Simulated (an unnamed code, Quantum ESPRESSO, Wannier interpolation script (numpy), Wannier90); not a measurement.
# SnSb: intrinsic spin Hall effect, part 2 of 2

Wanted: a Wannier model of SnSb with spin–orbit coupling and its spin Hall conductivity.

Quantum ESPRESSO and Wannier90; PBE, plane waves, spinors with spin–orbit coupling; Wannier interpolation.

So far. Step 2 (Self-consistent run): The run, held to time reversal, converged; its Fermi energy lies at 10.43 eV on this program's zero.

### Step 7. Check of the interpolation

Level of this step: PBE plane-wave DFT on spinors with spin-orbit coupling, PseudoDojo norm-conserving fully relativistic potentials; Wannier interpolation (Wannier90).

Before any sum the model is held against the path.

File w.win:

```
(the same file with)
geninterp = true
```

Run with:

```console
$ OMP_NUM_THREADS=1 postw90.x w > geninterp.out
```

Log:

```text
[excerpt: banners, tables of k-points and intermediate centres left out]
                                    SYSTEM
                                    ------
                              Lattice Vectors (Ang)
                    a_1     1.726519  -2.694740   0.000000
                    a_2     1.726519   2.694740   0.000000
                    a_3    -0.039929   0.000000   6.244022
                   Unit Cell Volume:      58.10087  (Ang^3)
                        Reciprocal-Space Vectors (Ang^-1)
                    b_1     1.819611  -1.165824   0.011636
                    b_2     1.819611   1.165824   0.011636
                    b_3    -0.000000   0.000000   1.006272
 *----------------------------------------------------------------------------*
 |   Site       Fractional Coordinate          Cartesian Coordinate (Ang)     |
 +----------------------------------------------------------------------------+
 | sn   1   0.00000   0.00000   0.00000   |    0.00000   0.00000   0.00000    |
 | sb   1   0.00000   0.00000   0.50000   |   -0.01996   0.00000   3.12201    |
 *----------------------------------------------------------------------------*
 *-------------------------------- POSTW90 -----------------------------------*
 |  Number of Wannier Functions               :                16             |
 |  Number of electrons per state             :                 1             |
 |  Scissor shift applied to conduction bands :             0.000             |
 |  Number of valence bands                   :       not defined             |
 |  Fermi energy (eV)                         :             0.000             |
 |  Output verbosity (1=low, 5=high)          :                 1             |
 |  Timing Level (1=low, 5=high)              :                 1             |
[... cut ...]
 *------------------------Generic Band Interpolation--------------------------*
 |  Compute Properties at given k-points      :                 T             |
 |  Calculate band gradients                  :                 F             |
 |  Write data into a single file             :                 T             |
 *----------------------------------------------------------------------------*
 *---------------------------------- K-MESH ----------------------------------*
 +----------------------------------------------------------------------------+
 |                    Distance to Nearest-Neighbour Shells                    |
 |                    ------------------------------------                    |
 |          Shell             Distance (Ang^-1)          Multiplicity         |
 |          -----             -----------------          ------------         |
 +----------------------------------------------------------------------------+
 | The b-vectors are chosen automatically                                     |
 | The following shells are used:                       1,  2,  3,  4         |
 +----------------------------------------------------------------------------+
 |                        Shell   # Nearest-Neighbours                        |
 |                        -----   --------------------                        |
 |                          1               2                                 |
 |                          2               4                                 |
 |                          3               2                                 |
 |                          4               4                                 |
 +----------------------------------------------------------------------------+
 | Completeness relation is fully satisfied [Eq. (B1), PRB 56, 12847 (1997)]  |
 +----------------------------------------------------------------------------+
 |                  b_k Vectors (Ang^-1) and Weights (Ang^2)                  |
 |                  ----------------------------------------                  |
 |            No.         b_k(x)      b_k(y)      b_k(z)        w_b           |
 |            ---        --------------------------------     --------        |
 +----------------------------------------------------------------------------+
 |                           b_k Directions (Ang^-1)                          |
 |                           -----------------------                          |
 |            No.           x           y           z                         |
 |            ---        --------------------------------                     |
 +----------------------------------------------------------------------------+
 Reading restart information from file w.chk :
 written on   at 22:27:30 ... done
 *---------------------------------------------------------------------------*
 |                      Generic Band Interpolation routines                  |
 *---------------------------------------------------------------------------*
 |                                All done.                                  |
 *---------------------------------------------------------------------------*
 *===========================================================================*
 *===========================================================================*
 All done: postw90 exiting
```

Wannier model against the run's bands. The electronic bands at the labelled points (eV, zero at the Fermi level; # counts the bands kept):

```tsv
point	#3	#4	#5	#6	#7	#8	#9	#10
Γ	-5.09	-5.09	3.78	3.78	4.60	4.60	5.65	5.65
Y	-4.02	-4.02	-2.16	-2.16	-1.64	-1.64	0.95	0.95
M	-4.17	-4.17	-2.83	-2.83	1.17	1.17	2.04	2.04
A	-1.78	-1.78	-1.14	-1.14	4.64	4.64	5.90	5.90
Γ	-5.09	-5.09	3.78	3.78	4.60	4.60	5.65	5.65
L2	-4.39	-4.39	-3.12	-3.12	1.03	1.03	1.90	1.90
```

The same for DFT:

```tsv
point	#3	#4	#5	#6	#7	#8	#9	#10
Γ	-5.09	-5.09	3.78	3.78	4.60	4.60	5.65	5.65
Y	-3.94	-3.94	-2.48	-2.48	-1.68	-1.68	0.79	0.79
M	-4.51	-4.51	-3.23	-3.23	1.01	1.01	2.03	2.03
A	-1.69	-1.69	-1.01	-1.01	4.64	4.64	5.91	5.91
Γ	-5.09	-5.09	3.78	3.78	4.60	4.60	5.65	5.65
L2	-4.72	-4.72	-3.52	-3.52	1.16	1.16	2.07	2.07
```

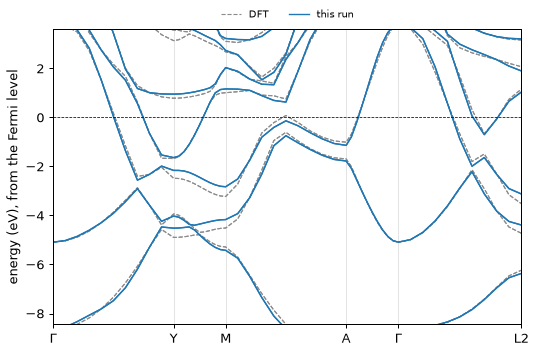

Electronic bands along the path; dashed: DFT.

This step gave:

```
miss along the path near the Fermi energy, r.m.s.  : 0.1231 eV
miss along the path near the Fermi energy, largest : 0.2525 eV
```

### Step 8. Sums over the zone

The spin Berry curvature peaks sharply where spin–orbit coupling splits states near the Fermi energy, so the sum is repeated on finer meshes, and a temperature smooths the occupation step.

A script takes Wannier90's subspace and gauge as they are, with no iterations of its own, and reads the exact spin matrices. Pairs of states closer than 0.02 eV are damped in the spin and orbital sums (the key broadening serves the optics alone). Meshes are rounded to multiples of the Wannier mesh, and the results are averaged over the point group, which imposes its zeros and equalities. 

File berry.in:

```
seed = w
model = wannier90
reduce_mesh = true
fermi_energy = 10.42716
temperature = 300
threads = 2
electrons = 9
meshes = 30 30 18  65 65 39  100 100 60
outer_window = -1.63 20.13
frozen_window = -1.63 12.93
broadening = 0.1
```

Run with:

```console
$ python berry.py berry.in
```

Log:

```text
Wannier interpolation of Berry-phase quantities

 bands 26, functions 16, k-points 75 (5 5 3), neighbours 12
 states in the outer window: 16 to 24; frozen: 6 to 14
 subspace: Omega_I = 25.2868 A^2 [...]; least singular value of the projections 6.01e-01; [...]; share on the trial orbitals 0.9777
 total spread 37.5366 A^2
   n      centre (A)                     spread (A^2)
   1    0.0000    0.0000    0.0000     1.7802
   2    0.0000    0.0000    0.0000     1.7802
   3    0.0000    0.0000    0.0000     2.8115
   4    0.0000    0.0000    0.0000     2.8115
   5    0.0000    0.0000    0.0000     2.7335
   6    0.0000    0.0000    0.0000     2.7335
[...]
sums are averaged over 8 operations of the point group (4 with time reversal)
 Fermi level of the model for 9 electrons at 300 K: 10.4327 eV (+6 meV from the typed one)
 model ready after 6 s

 anomalous Hall conductivity at the Fermi level (S/cm)
   mesh            T = 0: yz          zx          xy    |  T: yz          zx          xy       seconds   points summed
   30   30   18          0.0         0.0         0.0  |         0.0         0.0         0.0       3.5     16200
   65   65   39          0.0         0.0         0.0  |         0.0         0.0         0.0       9.7     44625
  100  100   60          0.0         0.0         0.0  |         0.0         0.0         0.0      34.0    158400
 mesh 30 30 18: spin Hall z:xy x:yz y:zx      13.1     104.3     136.7; orbital    1895.2   -1626.0    -846.9; Nernst   0.000   0.000   0.000
 mesh 65 65 39: spin Hall z:xy x:yz y:zx      28.6     110.1     144.8; orbital    1920.5   -1630.3    -772.3; Nernst   0.000   0.000   0.000
 mesh 100 100 60: spin Hall z:xy x:yz y:zx      18.7     117.0     142.0; orbital    1931.4   -1638.8    -813.4; Nernst   0.000   0.000   0.000
 largest part removed by the averaging on the shifted mesh 30 30 18 (noise of model and mesh): ahc 0, shc 12, ohc 88

 at the Fermi level, T = 300 K: states below 9.000, density of states 1.028 /eV a cell
[...]
plasma energies xx yy zz (eV):   10.561   10.932    9.060
[...]
spin Hall conductivity ((hbar/e) S/cm); rows current, columns field
   x         0.0       -4.1        0.0
             3.4        0.0      117.0
             0.0     -123.5        0.0
   y         0.3        0.0      -91.6
             0.0       -0.9        0.0
           142.0        0.0        0.5
   z         0.0       18.7        0.0
            -9.6        0.0       -6.0
             0.0        4.4        0.0
 orbital (atom-centred) Hall conductivity ((hbar/e) S/cm); rows current, columns field
   x         0.0      -26.3        0.0
            16.9        0.0    -1638.8
             0.0     1047.1        0.0
   y       -29.8        0.0     1055.4
             0.0       -7.6        0.0
          -813.4        0.0       23.7
   z         0.0     1931.4        0.0
         -2151.9        0.0       -7.6
             0.0       51.3        0.0
[...]
done after 53 s
```

It took 53 s on 2 threads; peak memory 0.13 GiB.

The model misses the run's bands near the Fermi energy by more than 50 meV r.m.s. or 400 meV, so its sums are not taken as properties.

This step gave:

```
least singular value of the projections            : 0.6009
miss along the path near the Fermi energy, r.m.s.  : 0.1231 eV
miss along the path near the Fermi energy, largest : 0.2525 eV
```

### Step 9. Spin Hall conductivity by postw90

postw90 gives one component by its own formula, as a check of size and sign.

File w.win:

```
(the same file with)
berry = true
berry_task = shc
shc_method = qiao
berry_kmesh = 35 35 21
shc_alpha = 2
shc_beta = 3
shc_gamma = 1
kubo_adpt_smr = false
kubo_smr_fixed_en_width = 0.05
fermi_energy_min = 9.4272
fermi_energy_max = 11.4272
fermi_energy_step = 0.1
```

Run with:

```console
$ OMP_NUM_THREADS=1 mpirun -n 2 postw90.x w > shc.out
```

Log:

```text
[excerpt: banners, tables of k-points and intermediate centres left out]
                                    SYSTEM
                                    ------
                              Lattice Vectors (Ang)
                    a_1     1.726519  -2.694740   0.000000
                    a_2     1.726519   2.694740   0.000000
                    a_3    -0.039929   0.000000   6.244022
                   Unit Cell Volume:      58.10087  (Ang^3)
                        Reciprocal-Space Vectors (Ang^-1)
                    b_1     1.819611  -1.165824   0.011636
                    b_2     1.819611   1.165824   0.011636
                    b_3    -0.000000   0.000000   1.006272
 *----------------------------------------------------------------------------*
 |   Site       Fractional Coordinate          Cartesian Coordinate (Ang)     |
 +----------------------------------------------------------------------------+
 | sn   1   0.00000   0.00000   0.00000   |    0.00000   0.00000   0.00000    |
 | sb   1   0.00000   0.00000   0.50000   |   -0.01996   0.00000   3.12201    |
 *----------------------------------------------------------------------------*
 *-------------------------------- POSTW90 -----------------------------------*
 |  Number of Wannier Functions               :                16             |
 |  Number of electrons per state             :                 1             |
 |  Scissor shift applied to conduction bands :             0.000             |
 |  Number of valence bands                   :       not defined             |
 |  Fermi energy     :      21 steps from    9.427 to   11.427 eV             |
 |  Output verbosity (1=low, 5=high)          :                 1             |
 |  Timing Level (1=low, 5=high)              :                 1             |
[... cut ...]
 +----------------------------------------------------------------------------+
 | Completeness relation is fully satisfied [Eq. (B1), PRB 56, 12847 (1997)]  |
 +----------------------------------------------------------------------------+
 |                  b_k Vectors (Ang^-1) and Weights (Ang^2)                  |
 |                  ----------------------------------------                  |
 |            No.         b_k(x)      b_k(y)      b_k(z)        w_b           |
 |            ---        --------------------------------     --------        |
 +----------------------------------------------------------------------------+
 |                           b_k Directions (Ang^-1)                          |
 |                           -----------------------                          |
 |            No.           x           y           z                         |
 |            ---        --------------------------------                     |
 +----------------------------------------------------------------------------+
 Reading restart information from file w.chk :
 written on   at 22:27:30 ... done
 Reading overlaps from w.mmn in get_AA_R
 Reading spin matrices from w.spn in get_SS_R : Created
 Reading spin matrices from w.spn in get_SHC_R : Created
 Reading overlaps from w.mmn in get_SHC_R
 Properties calculated in module  b e r r y
   * Spin Hall Conductivity
     Qiao's SHC (Phys.Rev.B 98.214402)
     Fermi energy scan
 Calculation started
 Interpolation grid: 35 35 21
 Using fixed smearing
       fixed smearing width    0.050 eV
 Output data files related to Spin Hall conductivity:
   * w-shc-fermiscan.dat
 All done: postw90 exiting
```

T = 0 K, mesh [35, 35, 21]. Spin Hall conductivity, x:yz against shift of the Fermi energy, zero at the Fermi energy typed for the model:

```tsv
shift of the Fermi energy (eV)	spin Hall conductivity, x:yz ((hbar/e) S/cm)
-1.000	316
-0.900	274
-0.800	222
-0.700	142
-0.600	138
-0.500	148
-0.400	212
-0.300	174
-0.200	135
-0.100	160
0.000	138
0.100	124
0.200	97.4
0.300	116
0.400	136
0.500	177
0.600	194
0.700	167
0.800	184
0.900	328
1.000	249
```

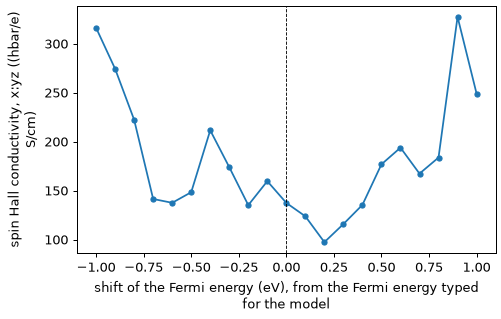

Spin Hall conductivity, x:yz against shift of the Fermi energy.

The scan is centred on the Fermi energy typed for the model. At zero temperature and on this coarse mesh it is a rough check.

### Step 10. Results

```yaml
hall_conductivities: none obtained
```

In words: No Hall value is taken from this chain: the model missed its limits, as told above.

[Logs and program files are shortened in this print: banners, set-up blocks, solver, clock and traceback lines can be left out without a mark of their own.]

[Logs are printed without paths, hosts, clocks, repeated set-up lines and the standing remarks that a program may print on its own settings, such as how far it seeks lower states.]

[Hosts, paths, dates, database ids (printed as entryN), source tags and the programs' standing remarks are cut or masked in the printed files.]

[Where a cell is said to come from a database of computed structures, the database is the Materials Project.]

[Lattice constants of own cells that a recipe calls measured were typed without a cited source.]

[This study's Quantum ESPRESSO runs used version 7.5.]
